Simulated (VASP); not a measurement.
## Single-point calculation of Mo

System: Mo (Im-3m, 4 atoms in the cell).
Method: Kohn-Sham DFT of a periodic cell, PBE, VASP PAW PBE potentials, recommended, no spin polarisation (VASP 6.6.1).

The structure derives from a Materials Project entry. It belongs to a series of runs on one base structure; here: grid = ENCUT=400 dk=0.45 cell=2x2x1 ISMEAR=1 SIGMA=0.1 LREAL=Auto EDIFF=1e-06.

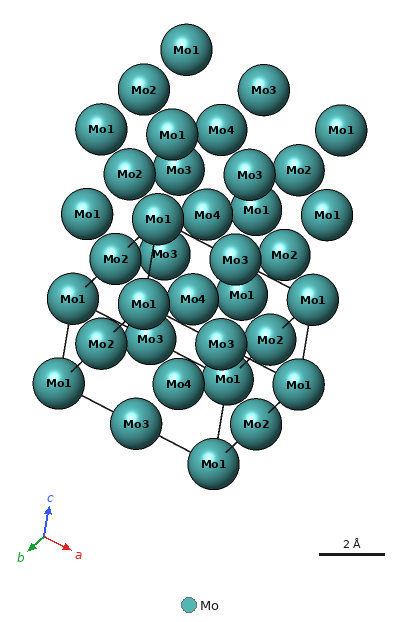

The structure (spheres-only view of the cell of the calculation, repeated 1 × 1 × 3, seen at an oblique angle; atoms are numbered from 1 in the order of the input).

INCAR
```
PREC = Accurate ; ENCUT = 400
EDIFF = 1E-6 ; ISMEAR = 1
SIGMA = 0.1 ; LREAL = Auto
LASPH = True ; NELM = 120
ALGO = Fast ; ISIF = 2
LWAVE = False ; LCHARG = False
GGA = PE ; NBANDS = 36
```

KPOINTS
```
Automatic mesh
0
Gamma
  7 7 7
```

POSCAR
```
Mo
1.0
   -3.1676179438      3.1676179438      3.1676179438
    3.1676179438     -3.1676179438      3.1676179438
    1.5838089719      1.5838089719     -1.5838089719
Mo
4
Direct
    0.0000000000      0.0000000000      0.0000000000
    0.0000000000      0.5000000000      0.0000000000
    0.5000000000      0.0000000000      0.0000000000
    0.5000000000      0.5000000000      0.0000000000
```

Machine: 1 thread of Intel Xeon (Sapphire Rapids), 256 GiB of memory available, shared host.

Launched with:
```bash
cat potpaw_PBE.64/Mo_sv/POTCAR > POTCAR
mpirun -np 1 vasp_std > vasp.out
```

OSZICAR
```
N       E                     dE             d eps       ncg     rms          rms(c)
DAV:   1     0.568338541792E+03    0.56834E+03   -0.30130E+04  3192   0.135E+03
DAV:   2    -0.280330606345E+02   -0.59637E+03   -0.58309E+03  3496   0.469E+02
DAV:   3    -0.460903703939E+02   -0.18057E+02   -0.17609E+02  4080   0.754E+01
DAV:   4    -0.463619267073E+02   -0.27156E+00   -0.26956E+00  3664   0.804E+00
DAV:   5    -0.463658756605E+02   -0.39490E-02   -0.39454E-02  3720   0.935E-01    0.282E+01
RMM:   6    -0.439886375666E+02    0.23772E+01   -0.47990E+00  3174   0.135E+01    0.850E+00
RMM:   7    -0.436680247521E+02    0.32061E+00   -0.25935E+00  3333   0.795E+00    0.268E+00
RMM:   8    -0.436734108670E+02   -0.53861E-02   -0.23698E-01  3638   0.252E+00    0.853E-01
RMM:   9    -0.436734768079E+02   -0.65941E-04   -0.66467E-02  3768   0.983E-01    0.831E-02
RMM:  10    -0.436745081415E+02   -0.10313E-02   -0.10911E-02  4108   0.368E-01    0.113E-01
RMM:  11    -0.436744743592E+02    0.33782E-04   -0.95900E-04  3906   0.141E-01    0.518E-02
RMM:  12    -0.436744618781E+02    0.12481E-04   -0.24224E-04  3791   0.836E-02    0.124E-02
RMM:  13    -0.436744677096E+02   -0.58315E-05   -0.54092E-05  4100   0.269E-02    0.618E-03
RMM:  14    -0.436744687490E+02   -0.10394E-05   -0.85001E-06  2980   0.950E-03    0.150E-03
RMM:  15    -0.436744686002E+02    0.14884E-06   -0.24911E-06  2501   0.400E-03
   1 F= -.43674469E+02 E0= -.43673530E+02  d E =-.281645E-02
```

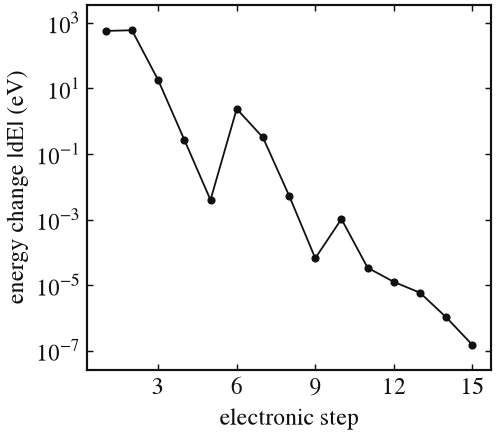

Convergence of the self-consistent field: energy change |dE| against the electronic step. It takes 15 electronic steps. The density is held fixed in the first few steps, and dE rises again when its update begins.

Parts of OUTCAR
```
PREC = Accurate
   ENCUT = 400
   EDIFF = 1E-6
   ISMEAR = 1
   LREAL = Auto
   LASPH = True
   NELM = 120
   ISIF = 2
   GGA = PE

 Found     44 irreducible k-points:

 Following reciprocal coordinates:
            Coordinates               Weight
  0.000000  0.000000  0.000000      1.000000
  0.142857  0.000000  0.000000      6.000000
  0.285714  0.000000  0.000000      6.000000
  0.428571  0.000000  0.000000      6.000000
  0.142857  0.142857  0.000000      6.000000
  0.285714  0.142857 -0.000000     12.000000
   k-points           NKPTS =     44   k-points in BZ     NKDIM =     44   number of bands    NBANDS=     36
   number of dos      NEDOS =    301   number of ions     NIONS =      4
   total plane-waves  NPLWV =  23328
   dimension x,y,z NGX =    36 NGY =   36 NGZ =   18
   dimension x,y,z NGXF=    72 NGYF=   72 NGZF=   36
   ions per type =               4
   NGX,Y,Z   is equivalent  to a cutoff of  10.91, 10.91, 10.91 a.u.
   NGXF,Y,Z  is equivalent  to a cutoff of  21.82, 21.82, 21.82 a.u.
 SYSTEM =  unknown system
   PREC   = accura    normal or accurate (medium, high low for compatibility)
   ISTART =      0    job   : 0-new  1-cont  2-samecut
   ICHARG =      2    charge: 1-file 2-atom 10-const
   ISPIN  =      1    spin polarized calculation?
   LNONCOLLINEAR =      F non collinear calculations
   LSORBIT =      F    spin-orbit coupling
   LASPH  =      T    aspherical Exc in radial PAW
   ENCUT  =  400.0 eV  29.40 Ry    5.42 a.u.   8.95  8.95  4.47*2*pi/ulx,y,z
   NELM   =    120;   NELMIN=  2; NELMDL= -5     # of ELM steps
   EDIFF  = 0.1E-05   stopping-criterion for ELM
   LREAL  =      T    real-space projection
   EDIFFG = 0.1E-04   stopping-criterion for IOM
   NSW    =      0    number of steps for IOM
   IBRION =     -1    ionic relax: 0-MD 1-quasi-New 2-CG
   NFREE  =      0    steps in history (QN), initial steepest desc. (CG)
   ISIF   =      2    stress and relaxation
   ISYM   =      2    0-nonsym 1-usesym 2-fastsym
   POTIM  = 0.5000    time-step for ionic-motion
   TEBEG  =    0.0;   TEEND  =   0.0 temperature during run
   PSTRESS=    0.0 pullay stress
   NELECT =      56.0000    total number of electrons
   NUPDOWN=      -1.0000    fix difference up-down
   EMIN   =  10.00;   EMAX   =-10.00  energy-range for DOS
   EFERMI =   0.00;   METHOD = LEGACY
   ISMEAR =     1;   SIGMA  =   0.10  broadening in eV -4-tet -1-fermi 0-gaus
   EFERMI_NEDOS =   21; number of points for ismear=-14 and -15
   IALGO  =     68    algorithm
   IMIX   =      4    mixing-type and parameters
     AMIX     =   0.40;   BMIX     =  1.00
     AMIX_MAG =   1.60;   BMIX_MAG =  1.00
  volume/ion in A,a.u.               =      15.89       107.24
  Fermi-wavevector in a.u.,A,eV,Ry     =   1.569380  2.965698 33.510508  2.462953
  Thomas-Fermi vector in A             =   2.671271
   LORBIT       =      0    0 simple, 1 ext, 2 COOP (PROOUT), +10 PAW based schemes
   GGA     = PE    functional components
   LHFCALC =     F    Hartree Fock is set to
   AEXX    =    0.0000 exact exchange contribution
   IVDW    =     0    specifies the selected vdW correction
   LEPSILON=     F    determine dielectric tensor
   LRPA    =     F    only Hartree local field effects (RPA)
 non-spin polarized calculation
 RMM-DIIS sequential band-by-band and
 Methfessel and Paxton  Order N= 1 SIGMA  =   0.10
  energy-cutoff  :      400.00
  volume of cell :       63.57
 maximum number of plane-waves:      1185
   NGX = 17   NGY = 17   NGZ =  9

 number of electron      56.0000021 magnetization

 Free energy of the ion-electron system (eV)
  ---------------------------------------------------
  ext. energy  EPLUGINS =         0.00000000
  ---------------------------------------------------
  free energy    TOTEN  =       -43.67446860 eV

  energy without entropy =      -43.67165215  energy(sigma->0) =      -43.67352978

 E-fermi :  12.3547     XC(G=0): -13.3007     alpha+bet :-19.6609

 val. band max:       12.3529336164   @ k =  -0.4286   0.4286   0.1429
 cond. band min:      12.3802307365   @ k =   0.4286   0.2857   0.2857
 fundamental gap:      0.0272971201
 Fermi energy:        12.3547164617

 k-point     1 :       0.0000    0.0000    0.0000
  band No.  band energies     occupation
      1     -48.9643      2.00000
      2     -48.7167      2.00000
      3     -48.7167      2.00000
      4     -48.7167      2.00000
      5     -23.5970      2.00000
      6     -23.5970      2.00000
      7     -23.5970      2.00000
      8     -22.6935      2.00000
      9     -22.6935      2.00000
     10     -22.6935      2.00000
     11     -22.2807      2.00000
     12     -22.2807      2.00000
     13     -22.2807      2.00000
     14     -22.2713      2.00000
     15     -22.2702      2.00000
     16     -22.2702      2.00000
     17       5.1487      2.00000
     18       7.0995      2.00000
     19       7.0995      2.00000
     20       7.0995      2.00000
     21       8.9950      2.00000
     22       8.9950      2.00000
     23       8.9950      2.00000
     24      10.9832      2.00000
     25      10.9870      2.00000
     26      10.9870      2.00000
     27      13.8966     -0.00000
     28      13.8966     -0.00000
     29      13.8966     -0.00000
     30      13.9517     -0.00000
     31      13.9517     -0.00000
     32      13.9691     -0.00000
     33      13.9691     -0.00000
     34      13.9693     -0.00000
     35      14.5850      0.00000
     36      14.5850      0.00000

 k-point     2 :       0.1429    0.0000    0.0000
  band No.  band energies     occupation
      1     -48.9523      2.00000
      2     -48.7293      2.00000
      3     -48.7168      2.00000
      4     -48.7168      2.00000
      5     -23.5608      2.00000
      6     -23.5608      2.00000
      7     -23.5351      2.00000
      8     -22.7080      2.00000
      9     -22.7080      2.00000
     10     -22.6732      2.00000
     11     -22.3392      2.00000
     12     -22.3070      2.00000
     13     -22.3070      2.00000
     14     -22.2921      2.00000
     15     -22.2798      2.00000
     16     -22.2710      2.00000
     17       5.3696      2.00000
     18       7.1783      2.00000
     19       7.2711      2.00000
     20       7.2711      2.00000
     21       9.0630      2.00000
     22       9.0630      2.00000
     23       9.0758      2.00000
     24      10.8613      2.00000
     25      10.9649      2.00000
     26      11.1941      2.00000
     27      13.0062     -0.00000
     28      13.0063     -0.00000
     29      13.1822     -0.00000
     30      13.7752     -0.00000
     31      13.9272     -0.00000
     32      13.9274     -0.00000
     33      13.9560     -0.00000
     34      14.0579     -0.00000
     35      14.5199      0.00000
     36      14.9256      0.00000

 k-point     3 :       0.2857    0.0000    0.0000
  band No.  band energies     occupation
      1     -48.9185      2.00000
      2     -48.7642      2.00000
      3     -48.7169      2.00000
      4     -48.7169      2.00000
      5     -23.4680      2.00000
      6     -23.4680      2.00000
      7     -23.3600      2.00000
      8     -22.7555      2.00000
      9     -22.7555      2.00000
     10     -22.6159      2.00000
     11     -22.5329      2.00000
     12     -22.3644      2.00000
     13     -22.3644      2.00000
     14     -22.3522      2.00000
     15     -22.2782      2.00000
     16     -22.2720      2.00000
     17       5.9780      2.00000
     18       7.3410      2.00000
     19       7.7412      2.00000
     20       7.7412      2.00000
     21       9.2295      2.00000
     22       9.2295      2.00000
     23       9.3093      2.00000
     24      10.5347      2.00000
     25      10.8639      2.00000
     26      11.7723      2.00000
     27      11.7723      2.00000
     28      11.8007      2.00000
     29      11.9947      2.00000
     30      13.4622     -0.00000
     31      13.7739     -0.00000
     32      13.7739     -0.00000
     33      13.8448     -0.00000
     34      13.9801     -0.00000
     35      14.3584      0.00000
     36      14.9032      0.00000

 k-point     4 :       0.4286    0.0000    0.0000
  band No.  band energies     occupation
      1     -48.8694      2.00000
      2     -48.8143      2.00000
      3     -48.7171      2.00000
      4     -48.7171      2.00000
      5     -23.3731      2.00000
      6     -23.3731      2.00000
      7     -23.1011      2.00000
      8     -22.8186      2.00000
      9     -22.8186      2.00000
     10     -22.8062      2.00000
     11     -22.5321      2.00000
     12     -22.4382      2.00000
     13     -22.4056      2.00000
     14     -22.4056      2.00000
     15     -22.2758      2.00000
     16     -22.2739      2.00000
     17       6.7700      2.00000
     18       7.3117      2.00000
     19       8.2951      2.00000
     20       8.2951      2.00000
     21       9.3901      2.00000
     22       9.3901      2.00000
     23       9.6685      2.00000
     24      10.1031      2.00000
     25      10.7333      2.00000
     26      10.7905      2.00000
     27      10.7905      2.00000
     28      11.0131      2.00000
     29      12.7614     -0.00000
     30      13.3676     -0.00000
     31      13.5497     -0.00000
     32      13.6265     -0.00000
     33      13.6265     -0.00000
     34      13.9900     -0.00000
     35      14.0505     -0.00000
     36      14.1826     -0.00000

 k-point     5 :       0.1429    0.1429    0.0000
  band No.  band energies     occupation
      1     -48.9294      2.00000
      2     -48.7406      2.00000
      3     -48.7406      2.00000
      4     -48.7057      2.00000
      5     -23.5134      2.00000
      6     -23.4473      2.00000
      7     -23.4473      2.00000
      8     -22.7844      2.00000
      9     -22.6647      2.00000
     10     -22.6647      2.00000
     11     -22.4724      2.00000
     12     -22.3657      2.00000
     13     -22.3149      2.00000
     14     -22.3058      2.00000
     15     -22.3058      2.00000
     16     -22.2882      2.00000
     17       5.7874      2.00000
     18       7.4155      2.00000
     19       7.4155      2.00000
     20       7.6587      2.00000
     21       9.1696      2.00000
     22       9.2142      2.00000
     23       9.2142      2.00000
     24      10.7015      2.00000
     25      10.8032      2.00000
     26      11.6384      2.00000
     27      12.1160      2.00378
     28      12.1727      2.02733
     29      12.1727      2.02733
     30      13.4952     -0.00000
     31      13.8173     -0.00000
     32      13.8576     -0.00000
     33      13.8576     -0.00000
     34      14.0050     -0.00000
     35      14.6269      0.00000
     36      14.6280      0.00000

 k-point     6 :       0.2857    0.1429   -0.0000
  band No.  band energies     occupation
      1     -48.8879      2.00000
      2     -48.7831      2.00000
      3     -48.7484      2.00000
      4     -48.6980      2.00000
      5     -23.4111      2.00000
      6     -23.3389      2.00000
      7     -23.2394      2.00000
      8     -22.9047      2.00000
      9     -22.7001      2.00000
     10     -22.6751      2.00000
     11     -22.5859      2.00000
     12     -22.4133      2.00000
     13     -22.3873      2.00000
     14     -22.3597      2.00000
     15     -22.3033      2.00000
     16     -22.2961      2.00000
     17       6.5157      2.00000
     18       7.5375      2.00000
     19       7.9120      2.00000
     20       8.1968      2.00000
     21       9.3570      2.00000
     22       9.4094      2.00000
     23       9.5023      2.00000
     24      10.3342      2.00000
     25      10.6095      2.00000
     26      10.9757      2.00000
     27      11.1327      2.00000
     28      11.1402      2.00000
     29      12.4705     -0.06941
     30      13.2414     -0.00000
     31      13.5081     -0.00000
     32      13.5410     -0.00000
     33      13.8523     -0.00000
     34      14.1136     -0.00000
     35      14.4128      0.00000
     36      14.6645      0.00000

 [... further k-points ...]

------------------------ aborting loop because EDIFF is reached ----------------------------------------

  FORCE on cell =-STRESS in cart. coord.  units (eV):
  Direction    XX          YY          ZZ          XY          YZ          ZX
  --------------------------------------------------------------------------------------
  -------------------------------------------------------------------------------------
  Total       -0.5787055     -0.5787055     -0.5787055     -0.0896741      0.0896741      0.0896741
  in kB      -14.5861211    -14.5861211    -14.5861211     -2.2602115      2.2602115      2.2602115
  external PRESSURE =     -14.5861211 kB  Pullay stress =       0.0000000 kB

 VOLUME and BASIS-vectors are now :
 -----------------------------------------------------------------------------
  energy-cutoff  :      400.00
  volume of cell :       63.57
      direct lattice vectors                 reciprocal lattice vectors
    -3.167617944  3.167617944  3.167617944     0.000000000  0.157847319  0.157847319
     3.167617944 -3.167617944  3.167617944     0.157847319  0.000000000  0.157847319
     1.583808972  1.583808972 -1.583808972     0.315694638  0.315694638  0.000000000

 POSITION                                       TOTAL-FORCE (eV/Angst)
 -----------------------------------------------------------------------------------
      0.00000      0.00000      0.00000        -0.000000     -0.000000     -0.000000
      1.58381     -1.58381      1.58381         0.000000     -0.000000      0.000000
     -1.58381      1.58381      1.58381        -0.000000      0.000000      0.000000
      0.00000      0.00000      3.16762         0.000000      0.000000     -0.000000
 -----------------------------------------------------------------------------------
    total drift:                               -0.000000     -0.000000      0.000000

  FREE ENERGIE OF THE ION-ELECTRON SYSTEM (eV)
  ---------------------------------------------------
  free  energy   TOTEN  =       -43.6744686002 eV

  energy  without entropy=      -43.6716521485  energy(sigma->0) =      -43.67352978
```

CONTCAR
```
Mo
   1.00000000000000
    -3.1676179437999998    3.1676179437999998    3.1676179437999998
     3.1676179437999998   -3.1676179437999998    3.1676179437999998
     1.5838089718999999    1.5838089718999999   -1.5838089718999999
  Mo
     4
Direct
     0.0000000000000000    0.0000000000000000    0.0000000000000000
     0.0000000000000000    0.5000000000000000    0.0000000000000000
     0.5000000000000000    0.0000000000000000    0.0000000000000000
     0.5000000000000000    0.5000000000000000    0.0000000000000000

  0.00000000E+00  0.00000000E+00  0.00000000E+00
  0.00000000E+00  0.00000000E+00  0.00000000E+00
  0.00000000E+00  0.00000000E+00  0.00000000E+00
  0.00000000E+00  0.00000000E+00  0.00000000E+00
```

Key numbers

```json
{"quantity": "outcome", "value": "converged"}
{"quantity": "space group (tolerance 0.01 Å)", "value": "Im-3m (229)"}
{"quantity": "electrons treated", "value": "56"}
{"quantity": "free energy", "value": "−43.6745 eV"}
{"quantity": "Fermi energy", "value": "12.355 eV"}
{"quantity": "gap on the k-point mesh", "value": "none (metallic)"}
{"quantity": "pressure", "value": "−1.46 GPa"}
{"quantity": "largest force (length of the vector)", "value": "under 0.001 eV/Å"}
{"quantity": "wall time", "value": "96 s"}
{"quantity": "peak memory", "value": "0.18 GiB"}
```

Remarks

Settings chosen away from the usual ones: grid = ENCUT=400 dk=0.45 cell=2x2x1 ISMEAR=1 SIGMA=0.1 LREAL=Auto EDIFF=1e-06. The settings depart from the standard set-up of this series, which can bear on the numbers.
